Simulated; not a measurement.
# A sum rule for Si

Si in the cubic space group Fd3̄m, with a = 5.427 Å. The program computed the response with PBEsol, from independent transitions between the bands, on a mesh of 10 × 10 × 10 k-points, with Gaussian lines of 0.17 eV full width.

By the Kramers–Kronig relation, ε₂ at all energies fixes ε₁ at zero, which with the ions held still is ε∞.

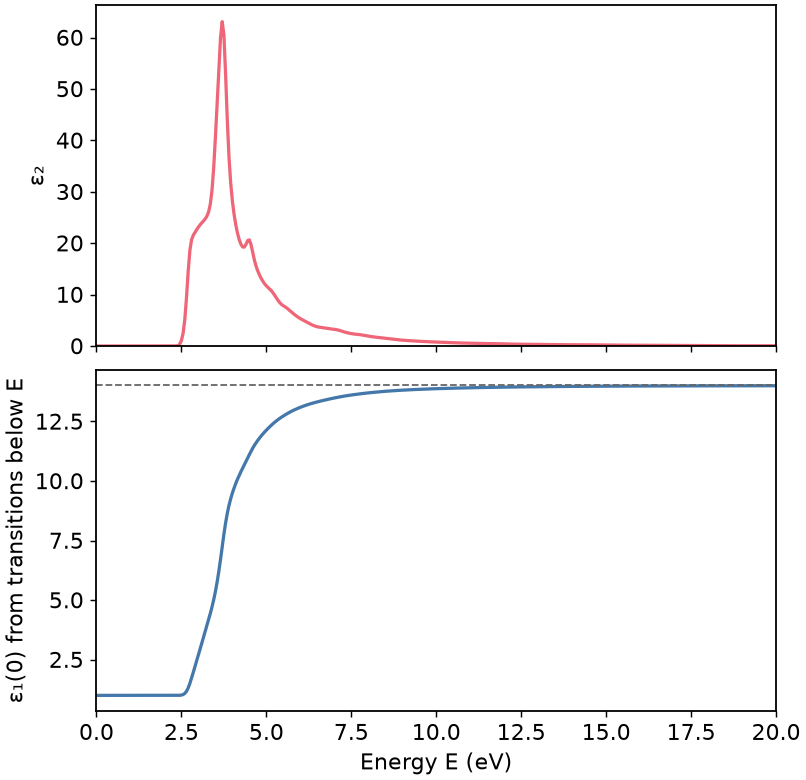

The lower curve adds up the transitions by ε₁(0) = 1 + (2/π) ∫ ε₂(E)/E dE, from zero to the energy on the axis. The dashed line marks where the run's own curve of ε₁ starts, 14.01. Half of what exceeds 1 is reached at 3.7 eV; transitions above 8 eV add 0.31. The integral ends at 14.00, within one per cent of that line. Weighted with E instead of 1/E, the same integral counts electrons: up to 20 eV it comes to 3.5 electrons an atom.

Local fields, left out here, as a rule lower ε∞. Since PBEsol tends to underestimate gaps, a measured ε∞ is probably lower.

The crystal structure behind this run, an ordinary form of Si, was measured under non-ambient conditions.

Cost of the run (SCF and optical response, PBEsol, Si, 2 atoms, k-mesh 7×7×7, cutoff 420 eV, dense mesh 10×10×10): 5.6 s of wall time on 4 threads of Arm Neoverse N1, shared host.
